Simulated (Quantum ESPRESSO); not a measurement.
# BaTiO3 (Pm-3m): modes at Γ and the response to a field, part 2 of 4

Aim: the zone-centre modes of BaTiO3 (Pm-3m).

Quantum ESPRESSO 7.5; DFT LDA, scalar-relativistic, plane waves, JTH PAW pseudopotentials.

So far. Step 2 (A first look): A gap of 1.7 eV opens on this mesh, so the crystal is taken as an insulator; the start stands at -8.4 GPa.

**5. Zone-centre response**

At q = 0 one unit cell holds all displacements; symmetry groups them into irreducible representations that are solved one by one. The response to a field gives ε∞ and the Born charges, which polar modes need.

Contents of ph.in:

```
phonons
 &inputph
    prefix='x',
    outdir='./tmp',
    fildyn='g.dyn',
    tr2_ph=1.0d-18,
    epsil=.true.,
 /
0.000000000000 0.000000000000 0.000000000000
```

Command:

```sh
> OMP_NUM_THREADS=1 mpirun -n 4 ph.x -nk 4 -in ph.in > ph.out
```

The program printed:

```text
[banners, grids, parts of the stress and lines that vanish by symmetry left out]
[banner, memory and clock lines left out]
Program PHONON v.7.5

     ./tmp/x.save/

     file Ba.upf: wavefunction(s)  5S 6S 5P 0P 5D 0D renormalized
     file Ti.upf: wavefunction(s)  4S 3P 0P 3D 0D renormalized
     file O.upf: wavefunction(s)  0S 2P 0P renormalized

     IMPORTANT: XC functional enforced from input :
     Exchange-correlation= PW
                           (   1   4   0   0   0   0   0)
     Any further DFT definition will be discarded
     Please, verify this is what you really want

     G-vector sticks info

     Check: negative core charge=   -0.000008

     negative rho (up, down):  5.155E-02 0.000E+00
     Reading collected, re-writing distributed wavefunctions in ./tmp/

     Number and degeneracy of irreps per q-point
       N         xq(1)         xq(2)         xq(3)   N irreps
       1   0.000000000   0.000000000   0.000000000       5
        3   3   3   3   3

     Calculation of q =    0.0000000   0.0000000   0.0000000

     phonons

     bravais-lattice index     =            1
     lattice parameter (alat)  =       7.4560  a.u.
     unit-cell volume          =     414.5003 (a.u.)^3
     number of atoms/cell      =            5
     number of atomic types    =            3
     kinetic-energy cut-off    =      60.0000  Ry
     charge density cut-off    =     480.0000  Ry
     convergence threshold     =      1.0E-18
     beta                      =       0.7000
     number of iterations used =            4
     Exchange-correlation= PW
                           (   1   4   0   0   0   0   0)

     celldm(1)=    7.45604  celldm(2)=    0.00000  celldm(3)=    0.00000
     celldm(4)=    0.00000  celldm(5)=    0.00000  celldm(6)=    0.00000

     crystal axes: (cart. coord. in units of alat)
               a(1) = (  1.0000  0.0000  0.0000 )
               a(2) = (  0.0000  1.0000  0.0000 )
               a(3) = (  0.0000  0.0000  1.0000 )

     reciprocal axes: (cart. coord. in units 2 pi/alat)
               b(1) = (  1.0000  0.0000  0.0000 )
               b(2) = (  0.0000  1.0000  0.0000 )
               b(3) = (  0.0000  0.0000  1.0000 )

     Atoms inside the unit cell:

     Cartesian axes

     site n.  atom      mass           positions (alat units)
        1  Ba    137.3270   tau(    1) = (    0.50000    0.50000    0.50000  )
        2  Ti     47.8670   tau(    2) = (    0.00000    0.00000    0.00000  )
        3  O      15.9990   tau(    3) = (    0.50000    0.00000    0.00000  )
        4  O      15.9990   tau(    4) = (    0.00000    0.50000    0.00000  )
        5  O      15.9990   tau(    5) = (    0.00000    0.00000    0.50000  )

     Computing dynamical matrix for
                    q = (   0.0000000   0.0000000   0.0000000 )

     49 Sym.Ops. (with q -> -q+G )

     G cutoff =  675.9244  (  73447 G-vectors)     FFT grid: ( 54, 54, 54)
     G cutoff =  337.9622  (  25821 G-vectors)  smooth grid: ( 40, 40, 40)
     number of k points=    35
                       cart. coord. in units 2pi/alat
        k(    1) = (   0.0000000   0.0000000   0.0000000), wk =   0.0039062
        k(    2) = (   0.0000000   0.0000000   0.1250000), wk =   0.0234375
        k(    3) = (   0.0000000   0.0000000   0.2500000), wk =   0.0234375
        [... further k-points left out ...]

     PseudoPot. # 1 for Ba read from file:
     ./pseudo/Ba.upf
     Pseudo is Projector augmented-wave + core cor, Zval = 10.0
     Shape of augmentation charge: SINC**2

     PseudoPot. # 2 for Ti read from file:
     ./pseudo/Ti.upf
     Pseudo is Projector augmented-wave + core cor, Zval = 12.0
     Shape of augmentation charge: BESSEL

     PseudoPot. # 3 for O  read from file:
     ./pseudo/O.upf
     Pseudo is Projector augmented-wave + core cor, Zval =  6.0
     Shape of augmentation charge: SINC**2

     Mode symmetry, O_h (m-3m)  point group:

     Electric field:
     Dielectric constant
     Born effective charges as d Force / d E

     Atomic displacements:
     There are    5 irreducible representations

     Representation     1      3 modes -  To be done

     Representation     2      3 modes -  To be done

     Representation     3      3 modes -  To be done

     Representation     4      3 modes -  To be done

     Representation     5      3 modes -  To be done

     Alpha used in Ewald sum =   2.8000

     negative rho (up, down):  5.155E-02 0.000E+00

     Electric Fields Calculation

      iter #   1   av.it.:   9.6
      thresh= 1.000E-02 alpha_mix =  0.700 |ddv_scf|^2 =  2.139E-08

      [... iterations left out ...]
      iter #   8   av.it.:  18.2
      thresh= 3.064E-10 alpha_mix =  0.700 |ddv_scf|^2 =  2.810E-19

     End of electric fields calculation

          Dielectric constant in cartesian axis

          (       6.751314454       0.000000000       0.000000000 )
          (       0.000000000       6.751314454       0.000000000 )
          (       0.000000000       0.000000000       6.751314454 )

          Effective charges (d Force / dE) in cartesian axis without acoustic sum rule applied (asr)

           atom    1  Ba    Mean Z*:        2.75613
      Ex  (        2.75613        0.00000        0.00000 )
      Ey  (        0.00000        2.75613        0.00000 )
      Ez  (        0.00000        0.00000        2.75613 )
           atom    2  Ti    Mean Z*:        7.38056
      Ex  (        7.38056        0.00000        0.00000 )
      Ey  (        0.00000        7.38056        0.00000 )
      Ez  (        0.00000        0.00000        7.38056 )
           atom    3  O     Mean Z*:       -3.37484
      Ex  (       -5.80534        0.00000        0.00000 )
      Ey  (        0.00000       -2.15959        0.00000 )
      Ez  (        0.00000        0.00000       -2.15959 )
           atom    4  O     Mean Z*:       -3.37484
      Ex  (       -2.15959        0.00000        0.00000 )
      Ey  (        0.00000       -5.80534        0.00000 )
      Ez  (        0.00000        0.00000       -2.15959 )
           atom    5  O     Mean Z*:       -3.37484
      Ex  (       -2.15959        0.00000        0.00000 )
      Ey  (        0.00000       -2.15959        0.00000 )
      Ez  (        0.00000        0.00000       -5.80534 )

          Effective charges Sum: Mean:        0.01217
              0.01217        0.00000        0.00000
              0.00000        0.01217        0.00000
              0.00000        0.00000        0.01217

          Effective charges (d Force / dE) in cartesian axis with asr applied:
           atom    1  Ba    Mean Z*:        2.75370
      E*x (        2.75370        0.00000        0.00000 )
      E*y (        0.00000        2.75370        0.00000 )
      E*z (        0.00000        0.00000        2.75370 )
           atom    2  Ti    Mean Z*:        7.37813
      E*x (        7.37813        0.00000        0.00000 )
      E*y (        0.00000        7.37813        0.00000 )
      E*z (        0.00000        0.00000        7.37813 )
           atom    3  O     Mean Z*:       -3.37728
      E*x (       -5.80777        0.00000        0.00000 )
      E*y (        0.00000       -2.16203        0.00000 )
      E*z (        0.00000        0.00000       -2.16203 )
           atom    4  O     Mean Z*:       -3.37728
      E*x (       -2.16203        0.00000        0.00000 )
      E*y (        0.00000       -5.80777        0.00000 )
      E*z (        0.00000        0.00000       -2.16203 )
           atom    5  O     Mean Z*:       -3.37728
      E*x (       -2.16203        0.00000        0.00000 )
      E*y (        0.00000       -2.16203        0.00000 )
      E*z (        0.00000        0.00000       -5.80777 )

     Representation #   1 modes #   1   2   3

     Self-consistent Calculation

      iter #   1   av.it.:   9.7
      thresh= 1.000E-02 alpha_mix =  0.700 |ddv_scf|^2 =  3.446E-07

      [... iterations left out ...]
      iter #   8   av.it.:  18.7
      thresh= 3.717E-10 alpha_mix =  0.700 |ddv_scf|^2 =  1.382E-19

     End of self-consistent calculation

     Convergence has been achieved

     Representation #   2 modes #   4   5   6

     Self-consistent Calculation

      iter #   1   av.it.:   9.9
      thresh= 1.000E-02 alpha_mix =  0.700 |ddv_scf|^2 =  9.658E-07

      [... iterations left out ...]
      iter #   9   av.it.:  17.4
      thresh= 5.211E-10 alpha_mix =  0.700 |ddv_scf|^2 =  5.371E-20

     End of self-consistent calculation

     Convergence has been achieved

     Representation #   3 modes #   7   8   9

     Self-consistent Calculation

      iter #   1   av.it.:   8.3
      thresh= 1.000E-02 alpha_mix =  0.700 |ddv_scf|^2 =  1.569E-07

      [... iterations left out ...]
      iter #   9   av.it.:  18.0
      thresh= 1.117E-10 alpha_mix =  0.700 |ddv_scf|^2 =  3.385E-20

     End of self-consistent calculation

     Convergence has been achieved

     Representation #   4 modes #  10  11  12

     Self-consistent Calculation

      iter #   1   av.it.:   9.6
      thresh= 1.000E-02 alpha_mix =  0.700 |ddv_scf|^2 =  3.771E-07

      [... iterations left out ...]
      iter #   8   av.it.:  18.4
      thresh= 3.886E-10 alpha_mix =  0.700 |ddv_scf|^2 =  1.418E-19

     End of self-consistent calculation

     Convergence has been achieved

     Representation #   5 modes #  13  14  15

     Self-consistent Calculation

      iter #   1   av.it.:   9.5
      thresh= 1.000E-02 alpha_mix =  0.700 |ddv_scf|^2 =  1.375E-07

      [... iterations left out ...]
      iter #   6   av.it.:  18.4
      thresh= 5.694E-10 alpha_mix =  0.700 |ddv_scf|^2 =  8.325E-19

     End of self-consistent calculation

     Convergence has been achieved

     Number of q in the star =    1
     List of q in the star:
          1   0.000000000   0.000000000   0.000000000

          Dielectric constant in cartesian axis

          (       6.751314454       0.000000000       0.000000000 )
          (       0.000000000       6.751314454       0.000000000 )
          (       0.000000000       0.000000000       6.751314454 )

          Effective charges (d Force / dE) in cartesian axis without acoustic sum rule applied (asr)

           atom    1  Ba    Mean Z*:        2.75613
      Ex  (        2.75613        0.00000        0.00000 )
      Ey  (        0.00000        2.75613        0.00000 )
      Ez  (        0.00000        0.00000        2.75613 )
           atom    2  Ti    Mean Z*:        7.38056
      Ex  (        7.38056        0.00000        0.00000 )
      Ey  (        0.00000        7.38056        0.00000 )
      Ez  (        0.00000        0.00000        7.38056 )
           atom    3  O     Mean Z*:       -3.37484
      Ex  (       -5.80534        0.00000        0.00000 )
      Ey  (        0.00000       -2.15959        0.00000 )
      Ez  (        0.00000        0.00000       -2.15959 )
           atom    4  O     Mean Z*:       -3.37484
      Ex  (       -2.15959        0.00000        0.00000 )
      Ey  (        0.00000       -5.80534        0.00000 )
      Ez  (        0.00000        0.00000       -2.15959 )
           atom    5  O     Mean Z*:       -3.37484
      Ex  (       -2.15959        0.00000        0.00000 )
      Ey  (        0.00000       -2.15959        0.00000 )
      Ez  (        0.00000        0.00000       -5.80534 )

          Effective charges Sum: Mean:        0.01217
              0.01217        0.00000        0.00000
              0.00000        0.01217        0.00000
              0.00000        0.00000        0.01217

          Effective charges (d Force / dE) in cartesian axis with asr applied:
           atom    1  Ba    Mean Z*:        2.75370
      E*x (        2.75370        0.00000        0.00000 )
      E*y (        0.00000        2.75370        0.00000 )
      E*z (        0.00000        0.00000        2.75370 )
           atom    2  Ti    Mean Z*:        7.37813
      E*x (        7.37813        0.00000        0.00000 )
      E*y (        0.00000        7.37813        0.00000 )
      E*z (        0.00000        0.00000        7.37813 )
           atom    3  O     Mean Z*:       -3.37728
      E*x (       -5.80777        0.00000        0.00000 )
      E*y (        0.00000       -2.16203        0.00000 )
      E*z (        0.00000        0.00000       -2.16203 )
           atom    4  O     Mean Z*:       -3.37728
      E*x (       -2.16203        0.00000        0.00000 )
      E*y (        0.00000       -5.80777        0.00000 )
      E*z (        0.00000        0.00000       -2.16203 )
           atom    5  O     Mean Z*:       -3.37728
      E*x (       -2.16203        0.00000        0.00000 )
      E*y (        0.00000       -2.16203        0.00000 )
      E*z (        0.00000        0.00000       -5.80777 )

     Diagonalizing the dynamical matrix

     q = (    0.000000000   0.000000000   0.000000000 )

 **************************************************************************
     freq (    1) =      -4.907222 [THz] =    -163.687307 [cm-1]
     freq (    2) =      -4.907222 [THz] =    -163.687307 [cm-1]
     freq (    3) =      -4.907222 [THz] =    -163.687307 [cm-1]
     freq (    4) =       0.041953 [THz] =       1.399396 [cm-1]
     freq (    5) =       0.041953 [THz] =       1.399396 [cm-1]
     freq (    6) =       0.041953 [THz] =       1.399396 [cm-1]
     freq (    7) =       5.551550 [THz] =     185.179786 [cm-1]
     freq (    8) =       5.551550 [THz] =     185.179786 [cm-1]
     freq (    9) =       5.551550 [THz] =     185.179786 [cm-1]
     freq (   10) =       8.705704 [THz] =     290.391021 [cm-1]
     freq (   11) =       8.705704 [THz] =     290.391021 [cm-1]
     freq (   12) =       8.705704 [THz] =     290.391021 [cm-1]
     freq (   13) =      14.309568 [THz] =     477.315810 [cm-1]
     freq (   14) =      14.309568 [THz] =     477.315810 [cm-1]
     freq (   15) =      14.309568 [THz] =     477.315810 [cm-1]
 **************************************************************************

     Mode symmetry, O_h (m-3m)  point group:

     freq (   1-   3) =       -163.7  [cm-1]   --> T_1u G_15  G_4- I
     freq (   4-   6) =          1.4  [cm-1]   --> T_1u G_15  G_4- I
     freq (   7-   9) =        185.2  [cm-1]   --> T_1u G_15  G_4- I
     freq (  10-  12) =        290.4  [cm-1]   --> T_2u G_25  G_5-
     freq (  13-  15) =        477.3  [cm-1]   --> T_1u G_15  G_4- I
```

Elapsed: 17 min, on 4 MPI ranks of Arm Neoverse V1, shared host.

Numbers from this step:

| Property | Result |
| --- | --- |
| miss of the charge sum rule | 0.01217 e |
| largest acoustic frequency at the zone centre before the sum rule | 1.4 cm⁻¹ |
| highest optical zone-centre mode (no LO-TO term) | 477.3 cm⁻¹ |
| lowest optical zone-centre mode | -163.7 cm⁻¹ |
| mean high-frequency dielectric constant | 6.751 |
| largest Born charge in size (third of the trace) | 7.381 e |

Born charge (rows field, columns displacement), before the sum rule (e), principal values of the symmetric part by kind of site:

```csv
atom,atoms with these values,low,middle,high,mean
Ba1,1,2.76,2.76,2.76,2.76
Ti2,1,7.38,7.38,7.38,7.38
O3,3,-5.81,-2.16,-2.16,-3.37
```

In full for Ti2:

```
7.38 0.00 0.00
0.00 7.38 0.00
0.00 0.00 7.38
```

High-frequency dielectric tensor:

```
6.75 0.00 0.00
0.00 6.75 0.00
0.00 0.00 6.75
```

The acoustic modes at Γ come out as far as 1.4 cm⁻¹ from zero, where they should vanish, a small numerical error; the Born charges miss their sum rule by 0.012 e, which is good. The lowest optical mode is imaginary, 164i cm⁻¹, an instability at this level and on this k mesh.

**6. Zone-centre analysis**

A rigid shift of the crystal must cost nothing, but grids and finite bases break this; the acoustic sum rule is imposed before the matrix is diagonalised again. With Born charges the intensities follow; a static dielectric tensor has no meaning with imaginary modes.

Contents of dynmat.in:

```
 &input
    fildyn='g.dyn',
    asr='simple',
    fileig='dynmat.eig',
    lperm=.true.,
 /
```

Command:

```sh
> dynmat.x -in dynmat.in > dynmat.out
```

The program printed:

```text
[banner, memory and clock lines left out]
Program DYNMAT v.7.5

     Reading Dynamical Matrix from file g.dyn
     ...Force constants read
     ...epsilon and Z* read
     A direction for q was not specified:TO-LO splitting will be absent

     Polarizability (A^3 units)
     multiply by 0.342806 for Clausius-Mossotti correction
        28.111599    0.000000    0.000000
         0.000000   28.111599    0.000000
         0.000000    0.000000   28.111599

     IR activities are in (D/A)^2/amu units

# mode   [cm-1]    [THz]      IR
    1   -163.71   -4.9078   84.0747
    2   -163.71   -4.9078   84.0747
    3   -163.71   -4.9078   84.0747
    4     -0.00   -0.0000    0.0000
    5     -0.00   -0.0000    0.0000
    6     -0.00   -0.0000    0.0000
    7    185.17    5.5513    2.3643
    8    185.17    5.5513    2.3643
    9    185.17    5.5513    2.3643
   10    290.39    8.7055    0.0000
   11    290.39    8.7055    0.0000
   12    290.39    8.7055    0.0000
   13    477.31   14.3093    3.1940
   14    477.31   14.3093    3.1940
   15    477.31   14.3093    3.1940

Electronic dielectric permittivity tensor (relative, adimensional)
         6.751314    0.000000    0.000000
         0.000000    6.751314    0.000000
         0.000000    0.000000    6.751314

 ... with zone-center polar mode contributions
         9.632442    0.000000    0.000000
         0.000000    9.632442   -0.000000
         0.000000   -0.000000    9.632442

[end of the log left out, with the tail of the file of modes that dynmat.x writes under the same name]
```

Elapsed: 0.46 s, on 1 thread.

Unit eigenvectors of the mass-weighted matrix after the sum rule; no LO-TO term. Modes at Γ, with each element's share of the kinetic energy (negative means imaginary):

```csv
mode,frequency (cm⁻¹),Ba %,Ti %,O %
1,-163.7,0,46,54
2,-163.7,0,46,54
3,-163.7,0,46,54
4,0.0,59,21,21
5,0.0,59,21,21
6,0.0,59,21,21
7,185.2,41,31,28
8,185.2,41,31,28
9,185.2,41,31,28
10,290.4,0,0,100
11,290.4,0,0,100
12,290.4,0,0,100
13,477.3,0,2,98
14,477.3,0,2,98
15,477.3,0,2,98
```

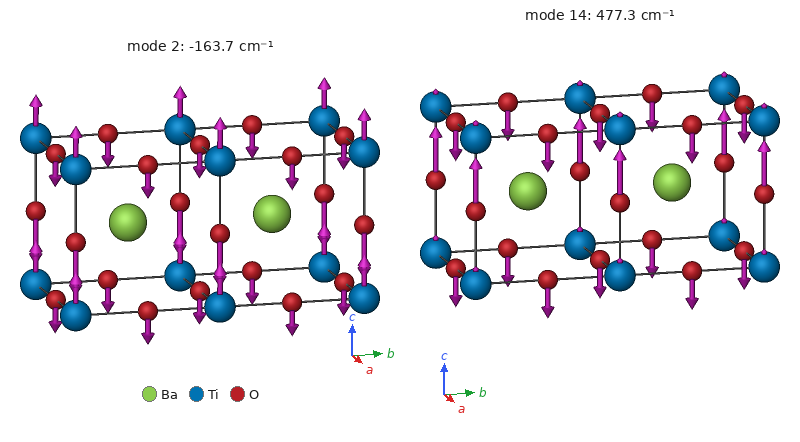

Displacement patterns of modes 2 and 14 at Γ; arrows are exaggerated. 1×2×1 cells are drawn. Some periodic images of atoms are drawn too.

Degenerate modes summed, no LO-TO term; imaginary modes left out. Lines of the infrared spectrum (strongest = 100):

```csv
position (cm⁻¹),lines merged,"IR intensity, relative"
185,3,74
290,3,0.0
477,3,100
```

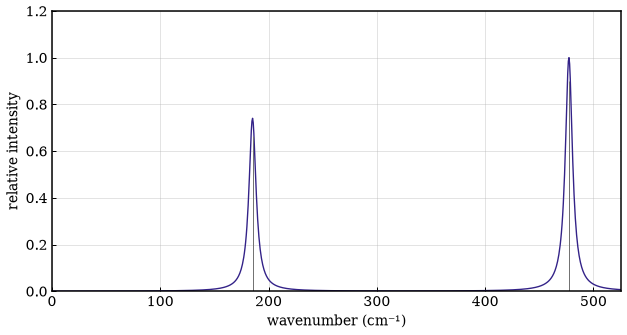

The infrared spectrum, broadened with Lorentzians of width 8 cm⁻¹; bars mark the lines.

The rule moves no optical mode by more than 0.1 cm⁻¹.

**7. The LO-TO splitting (1 0 0)**

A longitudinal polar mode sets up a macroscopic field that stiffens it; the term hangs on the direction from which q goes to zero.

Contents of dynmat.in:

```
 &input
    fildyn='g.dyn',
    asr='simple',
    fileig='dynmat.eig',
    q(1)=1.0,
    q(2)=0.0,
    q(3)=0.0,
 /
```

Command:

```sh
> dynmat.x -in dynmat.in > dynmat.out
```

The program printed:

```text
[banner, memory and clock lines left out]
Program DYNMAT v.7.5

     Reading Dynamical Matrix from file g.dyn
     ...Force constants read
     ...epsilon and Z* read

     Polarizability (A^3 units)
     multiply by 0.342806 for Clausius-Mossotti correction
        28.111599    0.000000    0.000000
         0.000000   28.111599    0.000000
         0.000000    0.000000   28.111599

     IR activities are in (D/A)^2/amu units

# mode   [cm-1]    [THz]      IR
    1   -163.71   -4.9078   84.0747
    2   -163.71   -4.9078   84.0747
    3     -0.00   -0.0000    0.0000
    4     -0.00   -0.0000    0.0000
    5      0.00    0.0000    0.0000
    6    179.82    5.3910    0.0587
    7    185.17    5.5513    2.3643
    8    185.17    5.5513    2.3643
    9    290.39    8.7055    0.0000
   10    290.39    8.7055    0.0000
   11    290.39    8.7055    0.0000
   12    457.77   13.7235    3.3914
   13    477.31   14.3093    3.1940
   14    477.31   14.3093    3.1940
   15    674.11   20.2094   86.1829

[end of the log left out, with the tail of the file of modes that dynmat.x writes under the same name]
```

Wall time 0.46 s (1 thread).

This step gave:

| Property | Result |
| --- | --- |
| highest mode moved by the LO-TO term | 674.1 cm⁻¹ |

Zone-centre frequencies as printed; negative means imaginary. Modes:

```csv
mode,frequency (cm⁻¹)
1,-163.7
2,-163.7
3,0
4,0
5,0
6,179.8
7,185.2
8,185.2
9,290.4
10,290.4
11,290.4
12,457.8
13,477.3
14,477.3
15,674.1
```

The field moves 3 modes; the highest of them now lies at 674 cm⁻¹, where the highest that moved away lay at 477.

(Continued in part 3 of 4.)

[Host names and launcher messages were left out of these logs when they were recorded.]

[Logs are printed without paths, hosts, clocks, repeated set-up lines and the standing remarks that a program may print on its own settings, such as how far it seeks lower states.]

[Hosts, paths, dates, database ids (printed as entryN), source tags and the programs' standing remarks are cut or masked in the printed files.]
